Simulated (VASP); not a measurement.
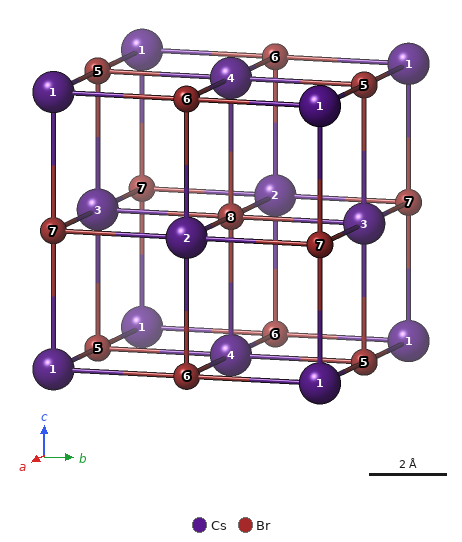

The structure (ball-and-stick view of the cell of the calculation, seen slightly off an axis; atoms are numbered from 1 in the order of the input). Near neighbours in the crystal (not all of them lie inside the picture): Cs has 6 Br at 3.66 Å; Br has 6 Cs at 3.66 Å.

Optical-spectrum calculation of CsBr (part 1 of 3)

The run: optical-spectrum calculation of CsBr (8 atoms in the cell). Method and program: Kohn-Sham DFT of a periodic cell, RPBE with D3, VASP PAW PBE potentials, minimal, no spin polarisation (VASP 6.6.1).

The structure derives from a Materials Project entry.

INCAR:
```
SYSTEM = CsBr
PREC = Accurate
ENCUT = 500
EDIFF = 1E-7
ISMEAR = -1
SIGMA = 0.05
LREAL = .FALSE.
LASPH = .TRUE.
NELM = 80
ALGO = Normal
ISIF = 2
LWAVE = .FALSE.
LCHARG = .FALSE.
GGA = RP
IVDW = 11
LOPTICS = .TRUE.
NBANDS = 56
NEDOS = 1000
CSHIFT = 0.1
ADDGRID = .TRUE.
```

KPOINTS:
```
regular mesh
0
G
  1 1 1
  0 0 0
```

POSCAR:
```
Cs Br
 1.0000000000000000
     7.3220701200000002    0.0000000000000000    0.0000000000000000
     0.0000000000000000    7.3220701200000002    0.0000000000000000
     0.0000000000000000    0.0000000000000000    7.3220701200000002
 Cs  Br 
   4   4
Cartesian
  0.0000000000000000  0.0000000000000000  0.0000000000000000
  0.0000000000000000  3.6610350600000001  3.6610350600000001
  3.6610350600000001  0.0000000000000000  3.6610350600000001
  3.6610350600000001  3.6610350600000001  0.0000000000000000
  3.6610350599999997  0.0000000000000000  0.0000000000000000
  0.0000000000000000  3.6610350599999997  0.0000000000000000
  0.0000000000000000  0.0000000000000000  3.6610350599999997
  3.6610350599999997  3.6610350600000001  3.6610350600000001
```

Run as:
```bash
ase convert -i cif -o vasp CsBr.cif POSCAR
cat potpaw_PBE.64/Cs_sv/POTCAR potpaw_PBE.64/Br/POTCAR > POTCAR
mpirun -np 1 vasp_std > vasp.out
```

OSZICAR:
```
N       E                     dE             d eps       ncg     rms          rms(c)
DAV:   1     0.435768809036E+03    0.43577E+03   -0.23298E+04   112   0.891E+02
DAV:   2     0.279102656589E+02   -0.40786E+03   -0.36529E+03   144   0.165E+02
DAV:   3    -0.201345537418E+02   -0.48045E+02   -0.47807E+02   136   0.649E+01
DAV:   4    -0.208037295372E+02   -0.66918E+00   -0.66877E+00   128   0.884E+00
DAV:   5    -0.208087086735E+02   -0.49791E-02   -0.49789E-02   144   0.779E-01    0.502E+00
DAV:   6    -0.191383769168E+02    0.16703E+01   -0.23810E+00   120   0.353E+00    0.322E+00
DAV:   7    -0.189485561393E+02    0.18982E+00   -0.18863E+00   136   0.307E+00    0.195E+00
DAV:   8    -0.190848495563E+02   -0.13629E+00   -0.17202E-01   112   0.140E+00    0.364E-01
DAV:   9    -0.190945466143E+02   -0.96971E-02   -0.30583E-02   112   0.483E-01    0.245E-01
DAV:  10    -0.191005593384E+02   -0.60127E-02   -0.77721E-03   112   0.363E-01    0.103E-01
DAV:  11    -0.191006009048E+02   -0.41566E-04   -0.21602E-04   144   0.554E-02    0.130E-02
DAV:  12    -0.191006647871E+02   -0.63882E-04   -0.12722E-04   112   0.450E-02    0.208E-02
DAV:  13    -0.191006558546E+02    0.89325E-05   -0.39954E-05   136   0.150E-02    0.200E-03
DAV:  14    -0.191006565155E+02   -0.66095E-06   -0.23294E-06   112   0.428E-03    0.768E-04
DAV:  15    -0.191006567647E+02   -0.24914E-06   -0.16603E-07   112   0.163E-03    0.264E-04
DAV:  16    -0.191006568252E+02   -0.60459E-07   -0.33442E-08    88   0.718E-04
   1 F= -.21741293E+02 E0= -.21741293E+02  d E =-.888013E-10
 imaginary and real dielectric function
```

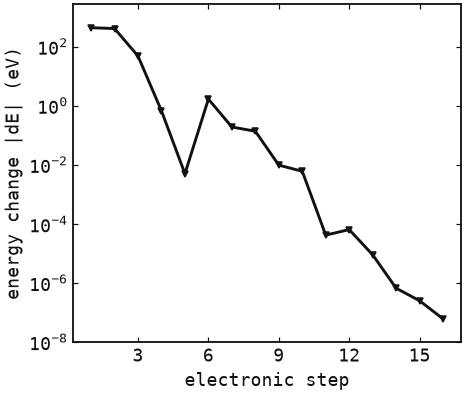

Convergence of the self-consistent field: energy change |dE| against the electronic step. It takes 16 electronic steps. The density is held fixed in the first few steps, and dE rises again when its update begins.

Parts of OUTCAR:
```
SYSTEM = CsBr
   PREC = Accurate
   ENCUT = 500
   EDIFF = 1E-7
   ISMEAR = -1
   LREAL = .FALSE.
   LASPH = .TRUE.
   NELM = 80
   ISIF = 2
   GGA = RP
   IVDW = 11
 IVDW          = 11
 VDW_S6        =  1.00000000  s6, scaling of the dipole-dipole dispersion
 VDW_S8        =  0.51400000  s8, scaling of the dipole-quadrupole dispersion
 VDW_RADIUS    = 50.20216178  two-body interaction cutoff (in Angstroms)
 VDW_CNRADIUS  = 21.16708996  CN, coordination number cutoff (in Angstroms)

 ion  position               nearest neighbor table
   1  0.000  0.000  0.000-
   2  0.000  0.500  0.500-
   3  0.500  0.000  0.500-
   4  0.500  0.500  0.000-
   5  0.500  0.000  0.000-
   6  0.000  0.500  0.000-
   7  0.000  0.000  0.500-
   8  0.500  0.500  0.500-

  LATTYP: Found a simple cubic cell.
 ALAT       =     7.3220701200

  Lattice vectors:

 A1 = (   7.3220701200,   0.0000000000,   0.0000000000)
 A2 = (   0.0000000000,   7.3220701200,   0.0000000000)
 A3 = (   0.0000000000,   0.0000000000,   7.3220701200)

Analysis of symmetry for initial positions (statically):
=====================================================================
 Subroutine PRICEL returns following result:

  LATTYP: Found a face centered cubic cell.
 ALAT       =     7.3220701200

  Lattice vectors:

 A1 = (   3.6610350600,  -3.6610350600,   0.0000000000)
 A2 = (   3.6610350600,   0.0000000000,   3.6610350600)
 A3 = (   0.0000000000,  -3.6610350600,   3.6610350600)

   4 primitive cells build up your supercell.

 Routine SETGRP: Setting up the symmetry group for a
 simple cubic supercell.

 Subroutine GETGRP returns: Found 48 space group operations
 (whereof 48 operations were pure point group operations)
 out of a pool of 48 trial point group operations.

The static configuration has the point symmetry O_h .

Analysis of symmetry for dynamics (positions and initial velocities):
=====================================================================
 Subroutine PRICEL returns following result:

  LATTYP: Found a face centered cubic cell.
 ALAT       =     7.3220701200

  Lattice vectors:

 A1 = (   3.6610350600,  -3.6610350600,   0.0000000000)
 A2 = (   3.6610350600,   0.0000000000,   3.6610350600)
 A3 = (   0.0000000000,  -3.6610350600,   3.6610350600)

   4 primitive cells build up your supercell.

 Routine SETGRP: Setting up the symmetry group for a
 simple cubic supercell.

 Subroutine GETGRP returns: Found 48 space group operations
 (whereof 48 operations were pure point group operations)
 out of a pool of 48 trial point group operations.

The dynamic configuration has the point symmetry O_h .

 Subroutine INISYM returns: Found 48 space group operations
 (whereof 48 operations are pure point group operations),
 and found     4 'primitive' translations

----------------------------------------------------------------------------------------

                                     Primitive cell

  volume of cell :      98.1390

  direct lattice vectors                    reciprocal lattice vectors
     3.661035060 -3.661035060  0.000000000     0.136573398 -0.136573398 -0.136573398
     3.661035060  0.000000000  3.661035060     0.136573398  0.136573398  0.136573398
     0.000000000 -3.661035060  3.661035060    -0.136573398 -0.136573398  0.136573398

  length of vectors
     5.177485434  5.177485434  5.177485434     0.236552065  0.236552065  0.236552065

  position of ions in fractional coordinates (direct lattice)
     0.000000000  0.000000000  0.000000000
     0.500000000  0.500000000  0.500000000

  ion indices of the primitive-cell ions
   primitive index   ion index
                 1           1
                 2           5

----------------------------------------------------------------------------------------

 KPOINTS: regular mesh

Automatic generation of k-mesh.
 Grid dimensions read from file:
 generate k-points for:    1    1    1

 Generating k-lattice:

  Cartesian coordinates                     Fractional coordinates (reciprocal lattice)
     0.136573398  0.000000000  0.000000000     1.000000000  0.000000000  0.000000000
     0.000000000  0.136573398  0.000000000     0.000000000  1.000000000  0.000000000
     0.000000000  0.000000000  0.136573398     0.000000000  0.000000000  1.000000000

  Length of vectors
     0.136573398  0.136573398  0.136573398

  Shift w.r.t. Gamma in fractional coordinates (k-lattice)
     0.000000000  0.000000000  0.000000000

 Subroutine IBZKPT returns following result:
 ===========================================

 Found      1 irreducible k-points:

 Following reciprocal coordinates:
            Coordinates               Weight
  0.000000  0.000000  0.000000      1.000000
   k-points           NKPTS =      1   k-points in BZ     NKDIM =      1   number of bands    NBANDS=     56
   number of dos      NEDOS =   1000   number of ions     NIONS =      8
   total plane-waves  NPLWV = 157464
   dimension x,y,z NGX =    54 NGY =   54 NGZ =   54
   dimension x,y,z NGXF=   108 NGYF=  108 NGZF=  108
   ions per type =               4   4
   NGX,Y,Z   is equivalent  to a cutoff of  12.26, 12.26, 12.26 a.u.
   NGXF,Y,Z  is equivalent  to a cutoff of  24.52, 24.52, 24.52 a.u.
 SYSTEM =  CsBr
   PREC   = accura    normal or accurate (medium, high low for compatibility)
   ISTART =      0    job   : 0-new  1-cont  2-samecut
   ICHARG =      2    charge: 1-file 2-atom 10-const
   ISPIN  =      1    spin polarized calculation?
   LNONCOLLINEAR =      F non collinear calculations
   LSORBIT =      F    spin-orbit coupling
   LASPH  =      T    aspherical Exc in radial PAW
   ENCUT  =  500.0 eV  36.75 Ry    6.06 a.u.  13.35 13.35 13.35*2*pi/ulx,y,z
   NELM   =     80;   NELMIN=  2; NELMDL= -5     # of ELM steps
   EDIFF  = 0.1E-06   stopping-criterion for ELM
   LREAL  =      F    real-space projection
   EDIFFG = 0.1E-05   stopping-criterion for IOM
   NSW    =      0    number of steps for IOM
   IBRION =     -1    ionic relax: 0-MD 1-quasi-New 2-CG
   NFREE  =      0    steps in history (QN), initial steepest desc. (CG)
   ISIF   =      2    stress and relaxation
   ISYM   =      2    0-nonsym 1-usesym 2-fastsym
   POTIM  = 0.5000    time-step for ionic-motion
   TEBEG  =    0.0;   TEEND  =   0.0 temperature during run
   PSTRESS=    0.0 pullay stress
   NELECT =      64.0000    total number of electrons
   NUPDOWN=      -1.0000    fix difference up-down
   EMIN   =  10.00;   EMAX   =-10.00  energy-range for DOS
   EFERMI =   0.00;   METHOD = LEGACY
   ISMEAR =    -1;   SIGMA  =   0.05  broadening in eV -4-tet -1-fermi 0-gaus
   EFERMI_NEDOS =   21; number of points for ismear=-14 and -15
   IALGO  =     38    algorithm
   IMIX   =      4    mixing-type and parameters
     AMIX     =   0.40;   BMIX     =  1.00
     AMIX_MAG =   1.60;   BMIX_MAG =  1.00
  volume/ion in A,a.u.               =      49.07       331.14
  Fermi-wavevector in a.u.,A,eV,Ry     =   0.894336  1.690051 10.882453  0.799838
  Thomas-Fermi vector in A             =   2.016529
   LORBIT       =      0    0 simple, 1 ext, 2 COOP (PROOUT), +10 PAW based schemes
   GGA     = RP    functional components
   LHFCALC =     F    Hartree Fock is set to
   AEXX    =    0.0000 exact exchange contribution
   IVDW    =    11    specifies the selected vdW correction
   LEPSILON=     F    determine dielectric tensor
   LRPA    =     F    only Hartree local field effects (RPA)
 non-spin polarized calculation
  energy-cutoff  :      500.00
  volume of cell :      392.56
 maximum number of plane-waves:      9939
 NGX is ok and might be reduce to    54
   NGX = 27   NGY = 27   NGZ = 27

 number of electron      63.9999999 magnetization

 Free energy of the ion-electron system (eV)
  ---------------------------------------------------
  ext. energy  EPLUGINS =         0.00000000
  ---------------------------------------------------
  free energy    TOTEN  =       -19.10065683 eV

  energy without entropy =      -19.10065683  energy(sigma->0) =      -19.10065683

 E-fermi :   0.1703     XC(G=0):  -6.6015     alpha+bet : -6.2708

 val. band max:       -1.1257903688   @ k =   0.0000   0.0000   0.0000
 cond. band min:       3.2352997138   @ k =   0.0000   0.0000   0.0000
 fundamental gap:      4.3610900826
 Fermi energy:         0.1703256492

 k-point     1 :       0.0000    0.0000    0.0000
  band No.  band energies     occupation
      1     -20.8877      2.00000
      2     -20.8655      2.00000
      3     -20.8655      2.00000
      4     -20.8655      2.00000
      5     -13.0143      2.00000
      6     -13.0062      2.00000
      7     -13.0062      2.00000
      8     -13.0062      2.00000
      9      -7.9334      2.00000
     10      -7.9334      2.00000
     11      -7.9334      2.00000
     12      -7.7773      2.00000
     13      -7.7773      2.00000
     14      -7.7773      2.00000
     15      -7.7773      2.00000
     16      -7.7773      2.00000
     17      -7.7773      2.00000
     18      -7.6737      2.00000
     19      -7.6737      2.00000
     20      -7.6737      2.00000
     21      -1.2734      2.00000
     22      -1.2734      2.00000
     23      -1.2734      2.00000
     24      -1.1654      2.00000
     25      -1.1654      2.00000
     26      -1.1654      2.00000
     27      -1.1654      2.00000
     28      -1.1654      2.00000
     29      -1.1654      2.00000
     30      -1.1258      2.00000
     31      -1.1258      2.00000
     32      -1.1258      2.00000
     33       3.2353      0.00000
     34       3.8575      0.00000
     35       3.8575      0.00000
     36       3.8575      0.00000
     37       5.1894      0.00000
     38       5.1894      0.00000
     39       5.1894      0.00000
     40       5.4901      0.00000
     41       5.4901      0.00000
     42       5.4901      0.00000
     43       5.9608      0.00000
     44       5.9608      0.00000
 [bands above 44 left out]

------------------------ aborting loop because EDIFF is reached ----------------------------------------

 Edisp (eV)   -2.64064

 E8    (eV) :    -0.8536

  FORCE on cell =-STRESS in cart. coord.  units (eV):
  Direction    XX          YY          ZZ          XY          YZ          ZX
  --------------------------------------------------------------------------------------
  -------------------------------------------------------------------------------------
  Total      13.74019    13.74019    13.74019     0.00000    -0.00000     0.00000
  in kB      56.07919    56.07919    56.07919     0.00000    -0.00000     0.00000
  external pressure =       56.08 kB  Pullay stress =        0.00 kB

 VOLUME and BASIS-vectors are now :
 -----------------------------------------------------------------------------
  energy-cutoff  :      500.00
  volume of cell :      392.56
      direct lattice vectors                 reciprocal lattice vectors
     7.322070120  0.000000000  0.000000000     0.136573398  0.000000000  0.000000000
     0.000000000  7.322070120  0.000000000     0.000000000  0.136573398  0.000000000
     0.000000000  0.000000000  7.322070120     0.000000000  0.000000000  0.136573398

 POSITION                                       TOTAL-FORCE (eV/Angst)
 -----------------------------------------------------------------------------------
      0.00000      0.00000      0.00000         0.000000      0.000000     -0.000000
      0.00000      3.66104      3.66104         0.000000      0.000000     -0.000000
      3.66104      0.00000      3.66104        -0.000000     -0.000000      0.000000
      3.66104      3.66104      0.00000        -0.000000      0.000000     -0.000000
      3.66104      0.00000      0.00000        -0.000000     -0.000000      0.000000
      0.00000      3.66104      0.00000         0.000000      0.000000      0.000000
      0.00000      0.00000      3.66104        -0.000000      0.000000     -0.000000
      3.66104      3.66104      3.66104        -0.000000     -0.000000     -0.000000
 -----------------------------------------------------------------------------------
    total drift:                                0.000000     -0.000000      0.000000

  FREE ENERGIE OF THE ION-ELECTRON SYSTEM (eV)
  ---------------------------------------------------
  free  energy   TOTEN  =       -21.7412931904 eV

  energy  without entropy=      -21.7412931903  energy(sigma->0) =      -21.74129319

 electrical conductivity sigma (Mega S m-1) (frequency dependency in vasprun.xml)
  --------------------------------------------------------------------------------------
       0.000      -0.000       0.000
      -0.000       0.000       0.000
       0.000       0.000       0.000
```

Time and hardware: the VASP run behind this (8 atoms in its input) took 40 s on one MPI rank of AMD EPYC 9R45 (Zen 5). The host was shared with other jobs.
